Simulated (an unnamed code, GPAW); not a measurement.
## Accuracy in the optics of NiSeS (model structure)

How far do the settings move the optical read-outs of NiSeS (model structure)? The structure is a model built here, which may or may not match a known phase. The cell is first relaxed with the unnamed code.

Calculated with GPAW 26.7.0; DFT, RPBE, plane-wave PAW (GPAW data sets), scalar-relativistic, RPA, optical limit.

### 1. Starting point

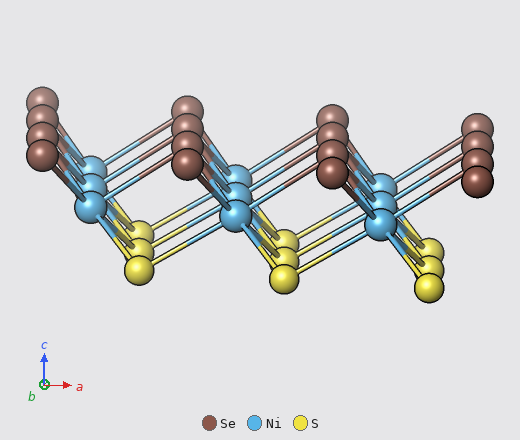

Start, viewed nearly edge on; selenium brown, nickel blue, sulfur yellow. 3×3×1 cells are drawn. Bonds to atoms that aren't drawn are left out. Some periodic images of atoms are drawn too.

The cell holds 3 atoms: 1 Se, 1 Ni and 1 S. Its edges and angles: a = 3.572 Å, b = 3.572 Å, c = 28.733 Å, α = 90.0°, β = 90.0°, γ = 120.0°. All Pt replaced by Ni in a single layer of PtSeS. Vacuum lies along c. The height across the vacuum is the one that the program set for its solve, not the one typed.

### 2. Relaxation

The structure was built or cut out here, so it is relaxed before any spectrum is computed.

This step: DFT, RPBE, plane-wave PAW, default files, scalar-relativistic, relaxation (unnamed code).

The input, input.yaml:

```yaml
crystal:
  lattice:
    - [3.5723149194, 0.0, 0.0]
    - [-1.7861574597, 3.0937154705, 0.0]
    - [0.0, 0.0, 18.54275283]
  atoms:
    - { symbol: Se, position: [0.0, 0.0, 0.56651336] }
    - { symbol: Ni, position: [0.3333333333, 0.6666666667, 0.49656398], spin: 1.0 }
    - { symbol: S, position: [0.6666666667, 0.3333333333, 0.43348664] }
  periodic: [true, true, false]
magnetization:
  spin_polarized: true
kpoints:
  mp_grid: { grid: [7, 7, 1] }
scf:
  occupations: { method: fermi_dirac, width: 0.05 }
hamiltonian:
  xc: rpbe
output:
  forces: true
  stress: true
relax:
  f_tol: 0.02
  max_steps: 50
  cell: {}
```

Run with:

```bash
dft run input.yaml --threads 1 --pin off --max-ram 4096MiB --backend cpu --events-out ev --progress --plain --runs-dir out
```

Numbers of over 12 decimals in the logs are rounded to 6 here.

The program printed:

```text
[...]
F+E_penalty+E_count = -12226.08504303 eV   max|allowed force component| = 4.151e-3 eV/Å   (the final SCF, on the basis selected at the relaxed cell)
  cell:  # Å, volume = 300.8824 Å³
    - [3.477281, 0, 0]
    - [-1.738641, 3.011414, 0]
    - [0, 0, 28.733363]
  atoms:
    - { symbol: Se, position: [0, 0, 0.364995] }
    - { symbol: Ni, position: [0.333333, 0.666667, 0.320126] }
    - { symbol: S, position: [0.666667, 0.333333, 0.280670] }
[key lines of the parts left out:]
SCF converged after 13 iterations
Magnetization: 0.0000 μB (20.0000 up, 20.0000 down)
Free energy (F): -12226.085043 eV
Fermi energy:    -5.188444 eV
P = ½ c Tr σ = -0.0055 N/m
```

Wall time 70 s (1 thread of Arm Neoverse V2, shared host); peak memory 0.55 GiB.

With the open boundary the program solves in a cell lengthened to 28.7 Å along the normal; volumes below are of that cell.

Relaxation path:

```tsv
step	energy less that of the first step (eV)	largest force component (eV/Å)	volume (Å³)
1	0.0000	0.6359	317.55
2	-0.0657	0.1911	309.86
3	-0.0807	0.0562	300.51
4	-0.0809	0.0042	300.88
5*	-0.0804	0.0042	300.88
```

Relaxation steps marked * repeat the geometry before them on a plane-wave basis chosen anew for their cell, so energy and pressure can jump there.

The run keeps the 6 symmetry operations that it works with, so distortions that break them were not tested.

```tsv
cell as run	before	after	change
a (Å)	3.572	3.477	-2.7 %
b (Å)	3.572	3.477	-2.7 %
```

The atoms that moved most (Å, along periodic axes as changes of fractional coordinates times the final cell, across vacuum about the mean position):

```tsv
atom	dx	dy	dz	length
S3	0.000	0.000	0.027	0.027
Se1	0.000	0.000	-0.017	0.017
Ni2	0.000	0.000	-0.009	0.009
```

The relaxed structure:

```cif
data_structure
_symmetry_space_group_name_H-M 'P 1'
_symmetry_Int_Tables_number 1
_cell_length_a 3.4773
_cell_length_b 3.4773
_cell_length_c 28.7334
_cell_angle_alpha 90.000
_cell_angle_beta 90.000
_cell_angle_gamma 120.000
_cell_volume 300.88
loop_
_atom_site_label
_atom_site_type_symbol
_atom_site_fract_x
_atom_site_fract_y
_atom_site_fract_z
_atom_site_occupancy
Se1 Se 0.00000 0.00000 0.36499 1
Ni2 Ni 0.33333 0.66667 0.32013 1
S3 S 0.66667 0.33333 0.28067 1
```

The relaxation ends with a largest force component of 0.0042 eV/Å. The starting moments have collapsed: the run ends non-magnetic.

### 3. Ground state

The self-consistent density comes first; it also tells whether there is a gap, which decides the occupations and the need for a Drude term.

This step: DFT, RPBE, plane-wave PAW (GPAW data sets), scalar-relativistic, ground state (GPAW 26.7.0).

The cell differs from the one that the last finished run ended in (c 28.733 → 18.543 Å).

The input, gs.py:

```python
from ase import Atoms
from ase.dft.bandgap import bandgap
from gpaw import GPAW, PW, FermiDirac

atoms = Atoms(['Se', 'Ni', 'S'],
              cell=[[3.477281190888, 0.000000000029, 0.000000000000],
                    [-1.738640595469, 3.011413847396, 0.000000000000],
                    [0.000000000000, 0.000000000000, 18.542752830000]],
              scaled_positions=[[1.000000000000, 1.000000000000, 0.565333921100],
                                [0.333333333333, 0.666666666667, 0.495807080500],
                                [0.666666666667, 0.333333333333, 0.434666078900]],
              pbc=[True, True, False])
atoms.set_initial_magnetic_moments([0.0, 1.0, 0.0])
atoms.calc = GPAW(mode=PW(450), xc='RPBE', kpts={'size': (7, 7, 1), 'gamma': True},
                  occupations=FermiDirac(0.05), maxiter=150, txt='gs.txt')
print('energy (eV)', atoms.get_potential_energy())
print('Fermi level (eV)', atoms.calc.get_fermi_level())
print('valence electrons', atoms.calc.get_number_of_electrons())
print('gap (eV)', bandgap(atoms.calc, output=None)[0])
print('direct gap (eV)', bandgap(atoms.calc, direct=True, output=None)[0])
print('moments', atoms.get_magnetic_moments().round(3).tolist())
atoms.calc.write('gs.gpw')
```

Run with:

```bash
OMP_NUM_THREADS=1 python gs.py
```

The program printed:

```text
__  _  _
 | _ |_)|_||  |
 |__||  | ||/\| - 26.7.0

Versions:
  Python: 3.12.14
  ASE:    3.29.0
  Numpy:  2.5.5
  Scipy:  1.18.1
  Libxc:  7.0.0

Input parameters:
  mode=PW(ecut=450.000000),
  kpts=MonkhorstPack(size=(7, 7, 1), gamma=True),
  maxiter=150,
  occupations=Occupations(name='fermi-dirac', width=0.05, fixmagmom=False),
  xc=XC(name='RPBE')

Diagonalizing LCAO Hamiltonian
Converting LCAO to pw mode

[...]
|         19 |         3.717 |     0.000 |         3.717 |     0.000 |

Gap: 0.508 eV
Transition (v -> c):
  (s=0, k=0, n=13, [0.00, 0.00, 0.00]) -> (s=0, k=6, n=14, [0.43, 0.29, 0.00])
Direct/indirect transitions are different
Direct gap: 1.066 eV
Transition at: (s=0, k=2, n=13, [0.29, -0.14, 0.00])
vacuum-level: 3.249  # V

--- standard output ---
energy (eV) -14.415212
Fermi level (eV) -1.932164
valence electrons 28.0
gap (eV) 0.508198
direct gap (eV) 1.065976
moments [-0.0, 0.0, 0.0]
[key lines of the parts left out:]
Converged in 19 steps
Free energy:     -14.415514
dipole moment: (-6.115631, -11.229037, 0.058103)  # |e|*Ang
```

Numbers from this step:

```
energy                 : -14.42 eV
Fermi energy           : -1.932 eV
gap on the k-mesh      : 0.5082 eV
direct gap on the mesh : 1.066 eV
electrons              : 28
```

There is a gap, 0.51 eV on this mesh (points off the mesh can give less), so no carriers' term is needed.

### 4. Bands for the response

The response needs many more empty bands than the density does.

This step: DFT, RPBE, plane-wave PAW (GPAW data sets), scalar-relativistic, bands at fixed density (GPAW 26.7.0).

The input, nscf.py:

```python
from ase.dft.bandgap import bandgap
from gpaw import GPAW, FermiDirac

calc = GPAW('gs.gpw').fixed_density(kpts={'size': (24, 24, 1), 'gamma': True}, nbands=55, convergence={'bands': 49},
                                    occupations=FermiDirac(0.001), txt='nscf.txt')
print('gap (eV)', bandgap(calc, output=None)[0])
print('direct gap (eV)', bandgap(calc, direct=True, output=None)[0])
print('top band over the Fermi level (eV)', min(calc.get_eigenvalues(kpt=k)[48] for k in range(len(calc.get_ibz_k_points()))) - calc.get_fermi_level())
calc.write('full.gpw', mode='all')
```

Run with:

```bash
OMP_NUM_THREADS=1 python nscf.py
```

The program printed:

```text
Diagonalizing LCAO Hamiltonian
Converting LCAO to pw mode
convergence criteria:
- Maximum integral of absolute [eigenst]ate change: 4e-08 eV^2 / valence electron
maximum number of iterations: 150

SCF iterations
|iter     |      energy | eigst |  dens |  magmom |
|iter:   1||             | +3.48 |       |  +0.0000|
|iter:   2||             | +2.27 |       |  +0.0000|
|iter:   3||             | +1.58 |       |  +0.0000|
[...]
|iter:  15||             | -6.89 |       |  +0.0000|
|iter:  16||             | -7.30 |       |  +0.0000|
|iter:  17||             | -7.75c|       |  +0.0000|
SCF steps: 17
  __  _  _
 | _ |_)|_||  |
 |__||  | ||/\| - 26.7.0

Versions:
  Python: 3.12.14
  ASE:    3.29.0
  Numpy:  2.5.5
  Scipy:  1.18.1
  Libxc:  7.0.0

Input parameters:
  mode=PW(ecut=450.000000),
  convergence={'bands': 49},
  gpts=array([18, 18, 96]),
  kpts=MonkhorstPack(size=(24, 24, 1), gamma=True),
  maxiter=150,
  nbands=55,
  occupations=Occupations(name='fermi-dirac', width=0.001, fixmagmom=False),
  parallel={},
  xc=XC(name='RPBE')

--- standard output ---
gap (eV) 0.452211
direct gap (eV) 0.732853
top band over the Fermi level (eV) 18.248869
```

Numbers from this step:

| Item | Value |
| --- | --- |
| gap on the k-mesh | 0.4522 eV |
| direct gap on the mesh | 0.7329 eV |

### 5. Dielectric function, RPA

Transitions between filled and empty bands, summed over the zone, give the optical response, so mesh, band count and broadening shape it.

The induced potential is part of this response.

This step: DFT, RPBE, plane-wave PAW (GPAW data sets), scalar-relativistic, RPA, optical limit (GPAW 26.7.0).

The input, df.py:

```python
from gpaw.response.df import DielectricFunction

df = DielectricFunction('full.gpw', frequencies={'type': 'nonlinear', 'domega0': 0.03, 'omega2': 8},
                        ecut=50,
                        eta=0.15,
                        nbands=49,
                        truncation='2D',
                        txt='df.txt')
for direction in ['x', 'z']:
    df.get_polarizability(xc='RPA', direction=direction, filename=f'df_{direction}.csv')
```

Run with:

```bash
OMP_NUM_THREADS=1 python df.py
```

The program printed:

```text
Using integrator: PointIntegrator
NonLinearFrequencyDescriptor(from 0.000 to 86.247 eV, 527 points)
Nonperiodic BCs:  [False False  True]
Using integrator: PointIntegrator
NonLinearFrequencyDescriptor(from 0.000 to 86.247 eV, 527 points)
Nonperiodic BCs:  [False False  True]

Calculating chi0 body with:
    Ground state adapter containing:
    Number of spins: 2
    Number of kpoints: 576
    Number of irreducible kpoints: 61
    Number of completely occupied states: 14
    Number of partially occupied states: 14

    Linear response parametrization:
    q_c: [0.0, 0.0, 0.0]
[...]
Calculating chi0 optical extensions with:
    Ground state adapter containing:
    Number of spins: 2
    Number of kpoints: 576
    Number of irreducible kpoints: 61
    Number of completely occupied states: 14
    Number of partially occupied states: 14

    Linear response parametrization:
    Number of frequency points: 527
    Planewave cutoff: 50.0
    Number of bands: 49
    Number of planewaves: 129
    Broadening (eta): 0.15
Integrating chi0 head and wings.

Symmetries of q_c:
    Direct symmetries (Uq -> q): 6
    Indirect symmetries (TUq -> q): 6
In total 12 allowed symmetries.

61 groups of equivalent kpoints. 89.409722% reduction.

Integral kind: spectral function wings
```

Numbers from this step:

- static polarisability along x: 13.30 Å
- strongest absorbance peak: 1.264 eV
- peak absorbance: 10.59 %

Values under the direct gap are tails of Lorentzian lines. The absorbance of the free sheet, E ∥ x by photon energy; read off at these points:

```tsv
photon energy (eV)	absorbance of the free sheet, E ∥ x (%)
0.0	0
1.0	8.63
1.3	10.6
2.0	7.89
3.0	8.32
4.0	4.99
5.0	5.16
5.1	5.26
6.0	3.73
7.0	7.32
7.6	9.54
8.0	8.62
9.0	7.10
10.0	7.35
11.0	8.45
11.6	8.99
12.0	8.60
13.0	5.43
14.0	4.80
15.0	4.94
16.0	4.80
17.0	4.42
18.0	3.51
```

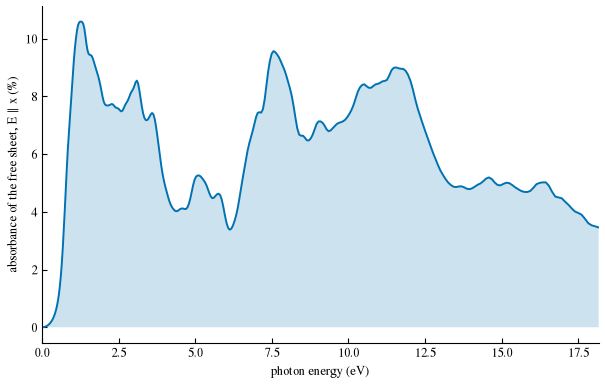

Absorbance of the free sheet, E ∥ x, plotted against photon energy.

The most distinct maxima of the absorbance of the free sheet, E ∥ x lie at 1.28, 7.55 and 11.56 eV, the highest at 1.28 eV. 

### 6. Broadening, 0.3 eV

Only the lines' width or shape changes, not the transitions.

The input, df.py:

```python
from gpaw.response.df import DielectricFunction

df = DielectricFunction('full.gpw', frequencies={'type': 'nonlinear', 'domega0': 0.03, 'omega2': 8},
                        ecut=50,
                        eta=0.3,
                        nbands=49,
                        truncation='2D',
                        txt='df.txt')
for direction in ['x']:
    df.get_polarizability(xc='RPA', direction=direction, filename=f'df_{direction}.csv')
```

Run with:

```bash
OMP_NUM_THREADS=1 python df.py
```

The program printed:

```text
Using integrator: PointIntegrator
NonLinearFrequencyDescriptor(from 0.000 to 86.247 eV, 527 points)
Nonperiodic BCs:  [False False  True]
Using integrator: PointIntegrator
NonLinearFrequencyDescriptor(from 0.000 to 86.247 eV, 527 points)
Nonperiodic BCs:  [False False  True]

Calculating chi0 body with:
    Ground state adapter containing:
    Number of spins: 2
    Number of kpoints: 576
    Number of irreducible kpoints: 61
    Number of completely occupied states: 14
    Number of partially occupied states: 14

    Linear response parametrization:
    q_c: [0.0, 0.0, 0.0]
[...]
Calculating chi0 optical extensions with:
    Ground state adapter containing:
    Number of spins: 2
    Number of kpoints: 576
    Number of irreducible kpoints: 61
    Number of completely occupied states: 14
    Number of partially occupied states: 14

    Linear response parametrization:
    Number of frequency points: 527
    Planewave cutoff: 50.0
    Number of bands: 49
    Number of planewaves: 129
    Broadening (eta): 0.3
Integrating chi0 head and wings.

Symmetries of q_c:
    Direct symmetries (Uq -> q): 6
    Indirect symmetries (TUq -> q): 6
In total 12 allowed symmetries.

61 groups of equivalent kpoints. 89.409722% reduction.

Integral kind: spectral function wings
```

Read-outs, printed or worked out from the files:

- static polarisability along x: 12.72 Å
- strongest absorbance peak: 1.397 eV
- peak absorbance: 8.878 %

The runs together. The absorbance of the free sheet by photon energy; read off at these points:

```tsv
photon energy (eV)	base run (%)	broadening, 0.3 eV (%)
0.0	0	0
1.0	8.63	6.74
1.3	10.6	8.78
1.4	10.2	8.88
2.0	7.89	7.95
3.0	8.32	7.86
4.0	4.99	5.47
5.0	5.16	4.99
5.1	5.26	5.07
6.0	3.73	4.31
7.0	7.32	7.00
7.6	9.54	8.68
7.7	9.41	8.68
8.0	8.62	8.21
9.0	7.10	6.98
10.0	7.35	7.41
11.0	8.45	8.30
11.6	8.99	8.59
12.0	8.60	8.18
13.0	5.43	5.68
14.0	4.80	4.99
15.0	4.94	5.00
16.0	4.80	4.83
17.0	4.42	4.41
18.0	3.51	3.63
```

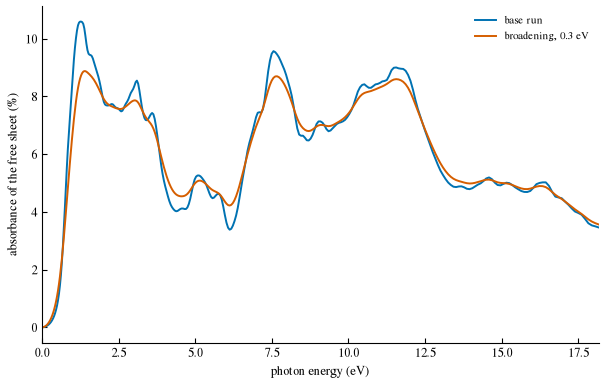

Absorbance of the free sheet against photon energy.

The static polarisability goes from 13.3 to 12.7 Å and the strongest peak goes from 1.26 to 1.40 eV.

### 7. Tetrahedron sum

Another way to do the sum over the zone.

Edit df.py of step 6 so:

```diff
@@ -4,5 +4,6 @@
                         ecut=50,
-                        eta=0.3,
+                        eta=0.15,
                         nbands=49,
                         truncation='2D',
+                        integrationmode='tetrahedron integration',
                         txt='df.txt')
```

Run with:

```bash
OMP_NUM_THREADS=1 python df.py
```

The program printed:

```text
Using integrator: TetrahedronIntegrator
NonLinearFrequencyDescriptor(from 0.000 to 86.247 eV, 527 points)
Nonperiodic BCs:  [False False  True]
Using integrator: TetrahedronIntegrator
NonLinearFrequencyDescriptor(from 0.000 to 86.247 eV, 527 points)
Nonperiodic BCs:  [False False  True]

Calculating chi0 body with:
    Ground state adapter containing:
    Number of spins: 2
    Number of kpoints: 576
    Number of irreducible kpoints: 61
    Number of completely occupied states: 14
    Number of partially occupied states: 14

    Linear response parametrization:
[...]
61 groups of equivalent kpoints. 89.409722% reduction.

Calculating chi0 optical extensions with:
    Ground state adapter containing:
    Number of spins: 2
    Number of kpoints: 576
    Number of irreducible kpoints: 61
    Number of completely occupied states: 14
    Number of partially occupied states: 14

    Linear response parametrization:
    Number of frequency points: 527
    Planewave cutoff: 50.0
    Number of bands: 49
    Number of planewaves: 129
    Broadening (eta): 0.15
Integrating chi0 head and wings.

Symmetries of q_c:
    Direct symmetries (Uq -> q): 6
    Indirect symmetries (TUq -> q): 6
In total 12 allowed symmetries.

61 groups of equivalent kpoints. 89.409722% reduction.
```

Read-outs, printed or worked out from the files:

- static polarisability along x: 11.36 Å
- strongest absorbance peak: 1.352 eV
- peak absorbance: 10.16 %

The tetrahedron sum gives smoother curves; where it departs from the point sum, at least one of the two isn't converged on this mesh.

(Part 1 of 2 ends here.)

[Machine, clock and banner lines and Python warnings are left out of the logs.]

[Logs are printed without paths, hosts, clocks, repeated set-up lines and the standing remarks that a program may print on its own settings, such as how far it seeks lower states.]

[Hosts, paths, dates, database ids (printed as entryN), source tags and the programs' standing remarks are cut or masked in the printed files.]
